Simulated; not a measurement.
# A series of single points on SnO₂

System: SnO₂ (Cm, 12 atoms in the cell).
Method: DFT PBE+D3(BJ), scalar-relativistic, plane waves, PAW, PAW set soft_1, no spin polarisation.

The 5 runs differ only in the geometry, by a shift of atoms along one path in a fixed cell. The shift s is measured from run 3: O11 moves along the Cartesian direction (−0.87, −0.50, 0.00), and O5, O6, O7, O8, O9, O10 and O12 with it in fixed proportion. The structure derives from a Materials Project entry.

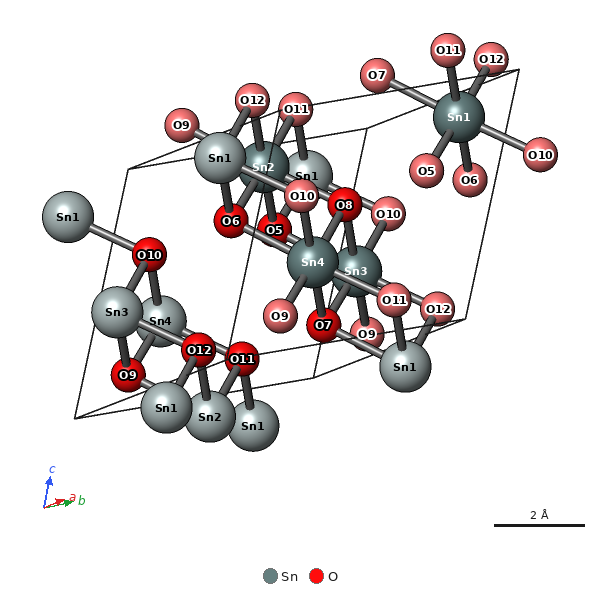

Figure 1. The structure of run 3 (ball-and-stick view of the cell of the calculation, seen at an oblique angle; neighbours outside the cell are drawn fainter; atoms are numbered from 1 in the order of the input).

**Input of run 3**
```yaml
crystal:
  lattice:
    - [3.2373377715, 1.8690778339, 4.2908446674]
    - [-3.2373377715, 1.8690778339, 4.2908446674]
    - [0.0, -3.7381556677, 4.2908446674]
  atoms:
    - { symbol: Sn, position: [0.8695952743, 0.8623707495, 0.8623707498] }
    - { symbol: Sn, position: [0.3695822363, 0.3623997796, 0.8623816042] }
    - { symbol: Sn, position: [0.3695822363, 0.8623816038, 0.3623997799] }
    - { symbol: Sn, position: [0.8695954493, 0.3623932899, 0.3623932903] }
    - { symbol: O, position: [0.1034053538, 0.63009731, 0.6300973087] }
    - { symbol: O, position: [0.6033309752, 0.1300853902, 0.6300728015] }
    - { symbol: O, position: [0.6033309752, 0.6300728028, 0.1300853889] }
    - { symbol: O, position: [0.5906374459, 0.6172872976, 0.6172872964] }
    - { symbol: O, position: [0.1033836406, 0.1300885093, 0.1300885081] }
    - { symbol: O, position: [0.0905613388, 0.1173233238, 0.6173061868] }
    - { symbol: O, position: [0.0905613388, 0.617306188, 0.1173233225] }
    - { symbol: O, position: [0.5905770064, 0.1172911245, 0.1172911233] }
basis:
  ecutwfc: 520.0
kpoints:
  mp_grid: { grid: [6, 6, 6] }
hamiltonian:
  xc: pbe
  pseudopotentials: { kind: paw, paw: { folder: soft_1 } }
  dispersion: d3bj
scf:
  occupations: { method: gaussian, width: 0.05 }
output:
  forces: true
  stress: true
  eigenvalues: true
```

Command:
```bash
dft run input.yaml --threads 4 --pin off --max-ram 8192MiB --backend cpu --events-out ev --progress --plain --runs-dir out
```

Lattice vectors (Å) and fractional positions of run 3:
```
   3.237338    1.869078    4.290845
  -3.237338    1.869078    4.290845
   0.000000   -3.738156    4.290845
Sn  0.869595  0.862371  0.862371
Sn  0.369582  0.362400  0.862382
Sn  0.369582  0.862382  0.362400
Sn  0.869595  0.362393  0.362393
O   0.103405  0.630097  0.630097
O   0.603331  0.130085  0.630073
O   0.603331  0.630073  0.130085
O   0.590637  0.617287  0.617287
O   0.103384  0.130089  0.130089
O   0.090561  0.117323  0.617306
O   0.090561  0.617306  0.117323
O   0.590577  0.117291  0.117291
```

Run 4 differs from it as follows:
```diff
-    - { symbol: Sn, position: [0.8695952743, 0.8623707495, 0.8623707498] }
-    - { symbol: Sn, position: [0.3695822363, 0.3623997796, 0.8623816042] }
-    - { symbol: Sn, position: [0.3695822363, 0.8623816038, 0.3623997799] }
-    - { symbol: Sn, position: [0.8695954493, 0.3623932899, 0.3623932903] }
-    - { symbol: O, position: [0.1034053538, 0.63009731, 0.6300973087] }
-    - { symbol: O, position: [0.6033309752, 0.1300853902, 0.6300728015] }
-    - { symbol: O, position: [0.6033309752, 0.6300728028, 0.1300853889] }
-    - { symbol: O, position: [0.5906374459, 0.6172872976, 0.6172872964] }
-    - { symbol: O, position: [0.1033836406, 0.1300885093, 0.1300885081] }
-    - { symbol: O, position: [0.0905613388, 0.1173233238, 0.6173061868] }
-    - { symbol: O, position: [0.0905613388, 0.617306188, 0.1173233225] }
-    - { symbol: O, position: [0.5905770064, 0.1172911245, 0.1172911233] }
+    - { symbol: Sn, position: [0.8695992323, 0.8623687704, 0.8623687708] }
+    - { symbol: Sn, position: [0.3695792408, 0.3624028144, 0.8623800503] }
+    - { symbol: Sn, position: [0.3695792408, 0.86238005, 0.3624028148] }
+    - { symbol: Sn, position: [0.869598557, 0.3623932505, 0.3623932508] }
+    - { symbol: O, position: [0.1157081566, 0.6239493819, 0.6239493697] }
+    - { symbol: O, position: [0.6156247814, 0.1239339943, 0.6239269233] }
+    - { symbol: O, position: [0.6156247814, 0.6239269355, 0.1239339821] }
+    - { symbol: O, position: [0.5783403816, 0.6234358243, 0.623435834] }
+    - { symbol: O, position: [0.1156812733, 0.1239396984, 0.1239396862] }
+    - { symbol: O, position: [0.0782524716, 0.1234815524, 0.6234468047] }
+    - { symbol: O, position: [0.0782524716, 0.623446795, 0.1234815621] }
+    - { symbol: O, position: [0.5782957815, 0.1234417521, 0.1234417618] }
```

**Results, with one run withheld**

```csv
run,shift s of O11 (Å),"free energy per atom, from the lowest run given (meV)",pressure (GPa),gap on the mesh (eV),force along the path (eV/Å)
1,−0.1380,103.78,5.52,1.46,16.588
2,−0.0690,30.72,2.95,1.55,8.930
3,0.0000,0.00,1.88,1.55,1.840
4,0.0690,?,?,?,?
5,0.1380,54.13,3.40,1.45,−10.949
```

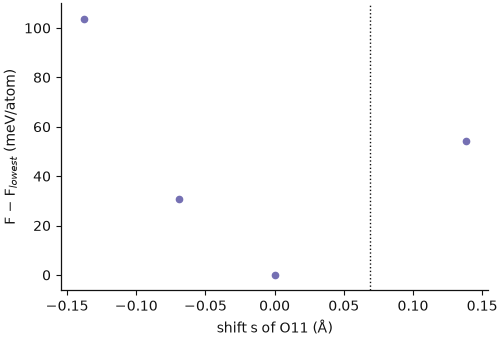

Figure 2. Free energy per atom of the runs given; the dotted line marks run 4.

What should run 4 give?

A quadratic polynomial in the coordinate, fitted to the 4 runs given, misses them by at most 0.83 meV per atom. With x = s + 0.0173, it reads F = 3.7105 − 322.78 x + 4173.3 x² (meV per atom). At run 4 it gives 6.94 meV per atom, and the run itself gives 8.68. The slope of the fit gives a force −dF/ds of −4.770 eV/Å along the path (summed over the atoms that move), and the printed forces give −4.783 eV/Å. The fit has its minimum at s = 0.0214 Å. So low a polynomial doesn't follow these energies more closely. The gap on the mesh lies between 1.45 eV (run 5) and 1.55 eV (run 3); run 4 has 1.54 eV. These are gaps of this functional on this mesh, which can miss the band edges; they aren't the measured gap.

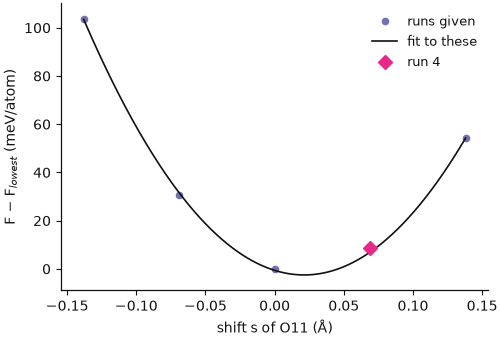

Figure 3. The fit and the withheld run.

**Output, shortened to warnings, some set-up lines, iterations and results (run 4)**
```
Basis set: ecut = 520 eV, 4179 PW (Γ), exchange–correlation on 90×90×90 points (8 copies of the dense FFT grid, shifted against one another)
Symmetry: 2 space group operations
k-points: 68 of 216 (time reversal used)
Initial density: superposition of atomic densities (chi_scale 0.1, normalization cell, long waves kept (reshape's long-wave potential 0.05 eV rms))
[...]
SCF iter   1: F=—  HF=-28637.663716 eV  |F-HF|=—  |Δ(HF+E_count)|=         —  Δρ=6.75e-2  dr2=5.88e0  ethr=3.10e-3  ⟨swp⟩=5.8  Hψ=18902  notcnv=0  defer=71
SCF iter   2: F=—  HF=-28636.426180 eV  |F-HF|=—  |Δ(HF+E_count)|=    1.24e0  Δρ=3.38e-2  dr2=1.20e0  ethr=3.10e-3  ⟨swp⟩=3.0  Hψ=8889  notcnv=0  defer=412
SCF iter   3: F=—  HF=-28636.262047 eV  |F-HF|=—  |Δ(HF+E_count)|=   1.64e-1  Δρ=1.09e-2  dr2=2.11e-1  ethr=1.15e-3  ⟨swp⟩=3.2  Hψ=7901  notcnv=0  defer=140
SCF iter   4: F=—  HF=-28636.248087 eV  |F-HF|=—  |Δ(HF+E_count)|=   1.40e-2  Δρ=3.17e-3  dr2=1.29e-2  ethr=2.03e-4  ⟨swp⟩=2.0  Hψ=6079  notcnv=0  defer=140
SCF iter   5: F=—  HF=-28636.256027 eV  |F-HF|=—  |Δ(HF+E_count)|=   7.94e-3  Δρ=2.13e-3  dr2=5.84e-3  ethr=1.24e-5  ⟨swp⟩=2.0  Hψ=6249  notcnv=0  defer=140
SCF iter   6: F=—  HF=-28636.256754 eV  |F-HF|=—  |Δ(HF+E_count)|=   7.27e-4  Δρ=6.87e-4  dr2=6.13e-4  ethr=5.61e-6  ⟨swp⟩=2.0  Hψ=5480  notcnv=0  defer=140
SCF iter   7: F=—  HF=-28636.257718 eV  |F-HF|=—  |Δ(HF+E_count)|=   9.64e-4  Δρ=1.30e-4  dr2=2.85e-5  ethr=5.89e-7  ⟨swp⟩=2.0  Hψ=5969  notcnv=0  defer=140
SCF iter   8: F=—  HF=-28636.257701 eV  |F-HF|=—  |Δ(HF+E_count)|=   1.73e-5  Δρ=2.65e-5  dr2=1.13e-6  ethr=2.74e-8  ⟨swp⟩=2.0  Hψ=6232  notcnv=0  defer=140
SCF iter   9: F=—  HF=-28636.257704 eV  |F-HF|=—  |Δ(HF+E_count)|=   3.84e-6  Δρ=1.01e-5  dr2=1.40e-7  ethr=1.08e-9  ⟨swp⟩=2.7  Hψ=8038  notcnv=0  defer=140
SCF iter  10: F=—  HF=-28636.257705 eV  |F-HF|=—  |Δ(HF+E_count)|=   9.71e-8  Δρ=1.14e-5  dr2=1.72e-7  ethr=9.62e-11  ⟨swp⟩=11.8  Hψ=18757  notcnv=0
SCF iter  11: F=-28636.257705 eV  HF=-28636.257705 eV  |F-HF|=4.26e-10  |Δ(HF+E_count)|=   2.91e-8  Δρ=1.28e-6  dr2=1.72e-9  ethr=9.62e-11  ⟨swp⟩=4.0  Hψ=15545  notcnv=0
SCF 1 converged in 11 iterations: F = -28636.257705 eV  dr2 = 1.72e-9
SCF converged after 11 iterations
Free energy (F): -28636.257705 eV
Harris-Foulkes:  -28636.257705 eV  (|F-HF|=4.26e-10)
Internal energy: -28636.257705 eV  (E = F + TS)
E sigma→0 (E₀):  -28636.257705 eV
Fermi energy:    8.801156 eV
--- Per-component energies (eV) ---
  E_band       = -357.882936
  E_kinetic    = 2028.441039
  E_local      = -7180.988576  (includes V_loc(G=0)·N_el)
  E_nonlocal   = 1000.757108
  E_hartree    = 3251.885432
  E_xc         = -1072.356461
  E_vxc        = -1048.356880  (∫ρ·V_xc dr)
  E_paw        = -18794.967256  (= ΣΔE_a)
  E_vpaw       = -1661.507751  (= ΣTr[D̂ρ^β])
  E_aug_tail   = 0.002045  (compensation charges beyond the density's cutoff)
  E_ewald      = -7866.617486
  E_disp       = -2.413550  (pairwise vdW)
  E_smearing   = -0.000000  (= −TS)
  E_closure    = 0.000000  (closes the sum)
  Σ components = -28636.257705   (vs F -28636.257705, Δ=0.00e0)
--- Forces (eV/Å), atoms counted from 1 ---
  atom   1  Sn    -1.21237444    -0.69996471    -0.33303866
  atom   2  Sn    -1.20047764    -0.69762999    -0.33107082
  atom   3  Sn    -1.20440411    -0.69082913    -0.33107082
  atom   4  Sn    -1.20917976    -0.69812026    -0.33785086
  atom   5  O      0.08470741     0.04890585    -0.07818089
  atom   6  O      0.08622664     0.04965523    -0.07335472
  atom   7  O      0.08611601     0.04984684    -0.07335472
  atom   8  O      1.11968198     0.64644869     0.40736385
  atom   9  O      0.08426545     0.04865068    -0.07589728
  atom  10  O      1.12377386     0.64534743     0.40936954
  atom  11  O      1.12077420     0.65054300     0.40936954
  atom  12  O      1.12091151     0.64715856     0.40774773
  max |Σ_I F_I| component: 3.19e-5 eV/Å
--- Stress (GPa, compression-positive) ---
        2.110803       0.018325       3.747130
        0.018325       2.089643       2.163407
        3.747131       2.163407       2.066479
  P = ⅓ Tr σ = 2.0890 GPa (20.890 kbar)
```

Timing: 5 timed runs behind this (PBE+D3(BJ) single point; inputs of 12 atoms) needed 9.4 to 12 s of wall time each (median 9.7 s), on 4 threads of Intel Xeon 6975P-C (Granite Rapids). The hosts were shared with other jobs. The program was a development build.
